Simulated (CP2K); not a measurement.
# C2H5F (SMILES CCF) at PBE0/TZV2P-MOLOPT-PBE0-GTH (core potential)

Aim: the energy change on altering one bond length of C2H5F at PBE0/TZV2P-MOLOPT-PBE0-GTH (core potential), from 2 runs. 

The calculation is run with CP2K 2026.2.

**The experiment to reproduce.**

NIST CCCBDB quotes, for the gas: dipole moment 1.96 D.

How close the calculation comes is told below.

## Step 1: The molecule

C2H5F has 8 atoms, charge 0, and is taken as a singlet. SMILES: `CCF`. The shape is that of a PBE0-D4/def2-TZVP optimisation.

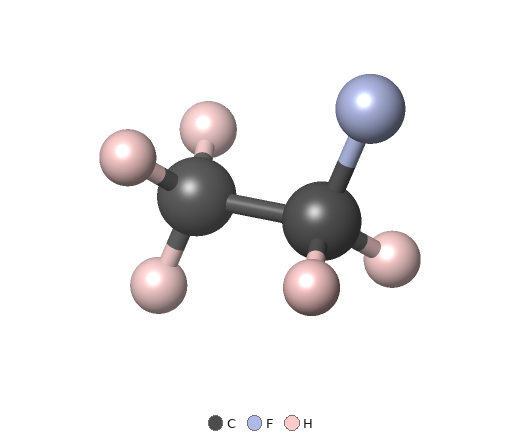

The structure, seen from a chosen angle (carbon dark grey, fluorine light blue, hydrogen pink).

## Step 2: The energy at PBE0/TZV2P-MOLOPT-PBE0-GTH (core potential)

qs.inp reads:

```
&FORCE_EVAL
   METHOD Quickstep
   &DFT
      BASIS_SET_FILE_NAME BASIS_MOLOPT_UZH
      BASIS_SET_FILE_NAME BASIS_ADMM_UZH
      POTENTIAL_FILE_NAME POTENTIAL_UZH
      &QS
         METHOD GPW
         EPS_DEFAULT 1.0E-10
      &END QS
      &MGRID
         CUTOFF 400
         REL_CUTOFF 50
         NGRIDS 4
      &END MGRID
      &POISSON
         PERIODIC NONE
         POISSON_SOLVER WAVELET
      &END POISSON
      &SCF
         SCF_GUESS ATOMIC
         EPS_SCF 1.0E-06
         MAX_SCF 50
         &OT
            MINIMIZER DIIS
            PRECONDITIONER FULL_ALL
         &END OT
         &OUTER_SCF
            EPS_SCF 1.0E-06
            MAX_SCF 10
         &END OUTER_SCF
      &END SCF
      &XC
         &XC_FUNCTIONAL
            &PBE
               SCALE_X 0.75
               SCALE_C 1.0
            &END PBE
         &END XC_FUNCTIONAL
         &HF
            FRACTION 0.25
            &SCREENING
               EPS_SCHWARZ 1.0E-09
            &END SCREENING
            &MEMORY
               MAX_MEMORY 1050
            &END MEMORY
         &END HF
      &END XC
      &AUXILIARY_DENSITY_MATRIX_METHOD
         ADMM_TYPE ADMMS
         EXCH_CORRECTION_FUNC PBEX
      &END AUXILIARY_DENSITY_MATRIX_METHOD
      &PRINT
         &MOMENTS
            PERIODIC F
            REFERENCE COM
            MAX_MOMENT 1
         &END MOMENTS
         &MO_CUBES
            NLUMO 1
            NHOMO -1
            WRITE_CUBE F
         &END MO_CUBES
         &HIRSHFELD OFF
         &END HIRSHFELD
      &END PRINT
   &END DFT
   &SUBSYS
      &CELL
         ABC 13.1 13.1 13.1
         PERIODIC NONE
      &END CELL
      &COORD
         C     -0.431700     0.566900    -0.264600
         C      0.378400    -0.599100     0.230500
         F      1.663300    -0.186400     0.546500
         H     -1.443900     0.237400    -0.512600
         H      0.018600     0.998500    -1.160400
         H     -0.500300     1.343000     0.499800
         H      0.464000    -1.381500    -0.529800
         H     -0.056300    -1.036000     1.134800
      &END COORD
      &TOPOLOGY
         &CENTER_COORDINATES
         &END CENTER_COORDINATES
      &END TOPOLOGY
      &KIND C
         BASIS_SET ORB TZV2P-MOLOPT-PBE0-GTH-q4
         BASIS_SET AUX_FIT admm-tzp-q4
         POTENTIAL GTH-PBE0-q4
      &END KIND
      &KIND F
         BASIS_SET ORB TZV2P-MOLOPT-PBE0-GTH-q7
         BASIS_SET AUX_FIT admm-tzp-q7
         POTENTIAL GTH-PBE0-q7
      &END KIND
      &KIND H
         BASIS_SET ORB TZV2P-MOLOPT-PBE0-GTH-q1
         BASIS_SET AUX_FIT admm-tzp-q1
         POTENTIAL GTH-PBE0-q1
      &END KIND
   &END SUBSYS
&END FORCE_EVAL

&GLOBAL
   PROJECT_NAME qs
   RUN_TYPE ENERGY
   PRINT_LEVEL MEDIUM
&END GLOBAL
```

Run with:

```
$ OMP_NUM_THREADS=1 cp2k.psmp -i qs.inp -o qs.out
```

Log:

```text
CP2K| version string:                                       CP2K version 2026.2
 CP2K| Input file name                                                    qs.inp

 GLOBAL| Basis set file name                                    BASIS_MOLOPT_UZH
 GLOBAL| Potential file name                                       POTENTIAL_UZH
 GLOBAL| Coordinate file name                                      __STD_INPUT__
 GLOBAL| Method name                                                        CP2K
 GLOBAL| Project name                                                         qs
 GLOBAL| Run type                                                         ENERGY
 GLOBAL| FFT library                                                       FFTW3
 GLOBAL| Diagonalization library                                       ScaLAPACK
 GLOBAL| Global print level                                               MEDIUM
 GLOBAL| Total number of message passing processes                             1
 GLOBAL| Number of threads for this process                                    1
 GLOBAL| CPU model name                                                  UNKNOWN

 CELL| Volume [angstrom^3]:                                          2248.091000
 CELL| Vector a [angstrom]:      13.100     0.000     0.000   |a| =    13.100000
 CELL| Vector b [angstrom]:       0.000    13.100     0.000   |b| =    13.100000
 CELL| Vector c [angstrom]:       0.000     0.000    13.100   |c| =    13.100000
 CELL| Angle (b,c), alpha [degree]:                                    90.000000
 CELL| Angle (a,c), beta  [degree]:                                    90.000000
 CELL| Angle (a,b), gamma [degree]:                                    90.000000
 CELL| Numerically orthorhombic:                                             YES
 CELL| Periodicity                                                          NONE

 GENERATE|  Preliminary Number of Bonds generated:                             0
 GENERATE|  Achieved consistency in connectivity generation.

 DFT| Spin restricted Kohn-Sham (RKS) calculation                            RKS
 DFT| Multiplicity                                                             1
 DFT| Number of spin states                                                    1
 DFT| Charge                                                                   0
 DFT| Self-interaction correction (SIC)                                       NO
 DFT| Cutoffs: density                                              1.000000E-10
 DFT|          gradient                                             1.000000E-10
 DFT|          tau                                                  1.000000E-10
 DFT|          cutoff_smoothing_range                               0.000000E+00
 DFT| XC density smoothing                                                  NONE
 DFT| XC derivatives                                                          PW

 FUNCTIONAL| PBE:

 QS| Method:                                                                 GPW
 QS| Density plane wave grid type                        NON-SPHERICAL FULLSPACE
 QS| Number of grid levels:                                                    4
 QS| Density cutoff [a.u.]:                                                200.0
 QS| Multi grid cutoff [a.u.]: 1) grid level                               200.0
 QS|                           2) grid level                                66.7
 QS|                           3) grid level                                22.2
 QS|                           4) grid level                                 7.4
 QS| Grid level progression factor:                                          3.0
 QS| Relative density cutoff [a.u.]:                                        25.0
 QS| Interaction thresholds: eps_pgf_orb:                                1.0E-05
 QS|                         eps_filter_matrix:                          0.0E+00
 QS|                         eps_core_charge:                            1.0E-12
 QS|                         eps_rho_gspace:                             1.0E-10
 QS|                         eps_rho_rspace:                             1.0E-10
 QS|                         eps_gvg_rspace:                             1.0E-05
 QS|                         eps_ppl:                                    1.0E-02
 QS|                         eps_ppnl:                                   1.0E-07

 ADMM| Specific ADMM type specified                                        ADMMS
 ADMM| Density matrix purification method                                   NONE
 ADMM| Orbital projection with charge constrain
 ADMM| Use Merlot (2014) scaling model
 ADMM| eps_filter                                                0.000000000
 ADMM| Exchange functional in correction term                               PBEX

 ATOMIC KIND INFORMATION

  1. Atomic kind: C                                     Number of atoms:       2

     Orbital Basis Set                                  TZV2P-MOLOPT-PBE0-GTH-q4

       Number of orbital shell sets:                                           1
       Number of orbital shells:                                               9
       Number of primitive Cartesian functions:                                5
       Number of Cartesian basis functions:                                   34
       Number of spherical basis functions:                                   29
       Norm type:                                                              2

     Auxiliary Fit Basis Set                                         admm-tzp-q4

[... 196 lines left out ...]
                  Iteration          Convergence                     Energy [au]
[... 7 lines left out ...]
 Energy components [Hartree]           Total Energy ::           -5.286898937343
                                        Band Energy ::           -1.313420587359
                                     Kinetic Energy ::            3.387679417455
                                   Potential Energy ::           -8.674578354798
[... 1 line left out ...]
                                        Core Energy ::           -8.303638385404
                                          XC Energy ::           -1.379688341517
                                     Coulomb Energy ::            4.396427789578
                       Total Pseudopotential Energy ::          -11.725708161078
                       Local Pseudopotential Energy ::          -12.404103175788
                    Nonlocal Pseudopotential Energy ::            0.678395014711
[... 21 lines left out ...]
                  Iteration          Convergence                     Energy [au]
[... 9 lines left out ...]
 Energy components [Hartree]           Total Energy ::          -23.917276888229
                                        Band Energy ::           -4.153978626398
                                     Kinetic Energy ::           18.755786549371
                                   Potential Energy ::          -42.673063437600
[... 1 line left out ...]
                                        Core Energy ::          -40.685704107657
                                          XC Energy ::           -4.358509403829
                                     Coulomb Energy ::           21.126936623257
                       Total Pseudopotential Energy ::          -59.475932858199
                       Local Pseudopotential Energy ::          -61.172470397229
                    Nonlocal Pseudopotential Energy ::            1.696537539030
[... 20 lines left out ...]
                  Iteration          Convergence                     Energy [au]
[... 6 lines left out ...]
 Energy components [Hartree]           Total Energy ::           -0.423911938253
                                        Band Energy ::           -0.195632195756
                                     Kinetic Energy ::            0.469220914053
                                   Potential Energy ::           -0.893132852305
[... 1 line left out ...]
                                        Core Energy ::           -0.480109948764
                                          XC Energy ::           -0.247093523259
                                     Coulomb Energy ::            0.303291533770
                       Total Pseudopotential Energy ::           -0.967298099767
                       Local Pseudopotential Energy ::           -0.967298099767
                    Nonlocal Pseudopotential Energy ::            0.000000000000
[... 4 lines left out ...]
                       1     0          1.000      -0.195632           -5.323423

 Total Electron Density at R=0:                                         0.233164
 Re-scaling the density matrix to get the right number of electrons
                  # Electrons              Trace(P)               Scaling factor
                           20                20.000                        1.000

 Number of electrons:                                                         20
 Number of occupied orbitals:                                                 10
 Number of molecular orbitals:                                                10

 Number of orbital functions:                                                157
 Number of independent orbital functions:                                    157

 SCF WAVEFUNCTION OPTIMIZATION

  ----------------------------------- OT ---------------------------------------
  Minimizer      : DIIS                : direct inversion
                                         in the iterative subspace
                                         using   7 DIIS vectors
                                         safer DIIS on
  Preconditioner : FULL_ALL            : diagonalization, state selective
  Precond_solver : DEFAULT
  stepsize       :    0.15000000                  energy_gap     :    0.08000000
  eps_taylor     :   0.10000E-15                  max_taylor     :             4
  ----------------------------------- OT ---------------------------------------

  Step     Update method      Time    Convergence         Total energy    Change
  ------------------------------------------------------------------------------

     1 OT DIIS     0.15E+00    7.8     0.10902950       -35.5935506050 -3.56E+01
     2 OT DIIS     0.15E+00    6.4     0.13338883       -37.1468819653 -1.55E+00
     3 OT DIIS     0.15E+00    6.0     0.05616531       -38.1891103368 -1.04E+00
[... 29 lines of this table left out ...]
    33 OT DIIS     0.15E+00    5.5     0.00000068       -38.5638677164 -2.37E-10

  *** SCF run converged in    33 steps ***

  Electronic density on regular grids:        -19.9999998458        0.0000001542
  Core density on regular grids:               19.9999999989       -0.0000000011
  Total charge density on r-space grids:        0.0000001531
  Total charge density g-space grids:           0.0000001531

  Overlap energy of the core charge distribution:               0.00000165535271
  Self energy of the core charge distribution:                -99.16795045678155
  Core Hamiltonian energy:                                     29.04602261948110
  Hartree energy:                                              41.50795357712893
  Exchange-correlation energy:                                 -7.65057955851175
  Hartree-Fock Exchange energy:                                -2.29931555303818

  Total energy:                                               -38.56386771636874

  outer SCF iter =    1 RMS gradient =   0.68E-06 energy =        -38.5638677164
  outer SCF loop converged in   1 iterations or   33 steps

 !-----------------------------------------------------------------------------!
                     Mulliken Population Analysis

 #  Atom  Element  Kind  Atomic population                           Net charge
       1     C        1          4.137212                             -0.137212
       2     C        1          3.842968                              0.157032
       3     F        2          7.300197                             -0.300197
[... 4 lines of this table left out ...]
       8     H        3          0.948042                              0.051958
 # Total charge                             20.000000                 -0.000000

 !-----------------------------------------------------------------------------!

 ELECTRIC/MAGNETIC MOMENTS
  Reference Point [Bohr]             13.32760394     12.26602716     12.77152164
  Charges
    Electronic=    -20.00000000    Core=    20.00000000    Total=    -0.00000000
  Dipoles are based on the traditional operator.
  Dipole moment [Debye]
    X= -0.1836458E+01 Y= -0.3630987E+00 Z= -0.4984322E+00  Total=      1.9372280

  Eigenvalues of the occupied subspace spin            1
 ---------------------------------------------
      -1.23015184     -0.79285410     -0.65192601     -0.51315535
      -0.51279820     -0.46833403     -0.41128121     -0.40759510
      -0.35203505     -0.34300656
 Fermi Energy [eV] :   -9.333683

  Using OT eigensolver for additional unoccupied orbitals spin            1
  Lowest Eigenvalues of the unoccupied subspace spin            1
 -----------------------------------------------------
 WARNING : did not converge in ot_eigensolver
 number of iterations          299  exceeded maximum
 current gradient / target gradient   1.1385228213204131E-004  /    1.0000000000000001E-005
       0.09340915

 HOMO - LUMO gap [eV] :   11.875475

 ENERGY| Total FORCE_EVAL ( QS ) energy [hartree]            -38.563867716368740

 MEMORY| Estimated peak process memory [MiB]                                1671

 -------------------------------------------------------------------------------
 ----                             MULTIGRID INFO                            ----
 -------------------------------------------------------------------------------
 count for grid        1:          33196          cutoff [a.u.]          200.00
 count for grid        2:          16833          cutoff [a.u.]           66.67
 count for grid        3:          10781          cutoff [a.u.]           22.22
 count for grid        4:           1606          cutoff [a.u.]            7.41
 total gridlevel count  :          62416

 -------------------------------------------------------------------------------
 -                                                                             -
 -                                T I M I N G                                  -
 -                                                                             -
 -------------------------------------------------------------------------------
 SUBROUTINE                       CALLS  ASD         SELF TIME        TOTAL TIME
                                MAXIMUM       AVERAGE  MAXIMUM  AVERAGE  MAXIMUM
 CP2K                                 1  1.0    0.232    0.232  190.743  190.743
 qs_energies                          1  2.0    0.000    0.000  189.179  189.179
 scf_env_do_scf                       1  3.0    0.000    0.000  187.030  187.030
 scf_env_do_scf_inner_loop           33  4.0    0.003    0.003  179.218  179.218
 qs_ks_update_qs_env                 34  5.0    0.000    0.000  173.189  173.189
 rebuild_ks_matrix                   33  6.0    0.000    0.000  173.186  173.186
 qs_ks_build_kohn_sham_matrix        33  7.0    0.005    0.005  173.186  173.186
 fft_wrap_pw1pw2                   1161 10.7    0.021    0.021  121.114  121.114
 fft_wrap_pw1pw2_200                762 11.9   14.172   14.172  117.339  117.339
 qs_vxc_create                       66  8.0    0.001    0.001  100.727  100.727
 xc_vxc_pw_create                    66  9.0    1.437    1.437  100.726  100.726
 xc_pw_derive                       396 11.0    0.004    0.004   65.365   65.365
 fft3d_s                           1162 12.7   60.105   60.105   60.113   60.113
 xc_rho_set_and_dset_create          66 10.0    0.977    0.977   51.475   51.475
 xc_pw_divergence                    66 10.0    0.002    0.002   47.393   47.393
 -------------------------------------------------------------------------------

 -------------------------------------------------------------------------------
```

It took 3.2 min on 1 thread of Arm Neoverse V1, shared host; peak memory 1.8 GiB.

(Part 1 of 2 ends here.)
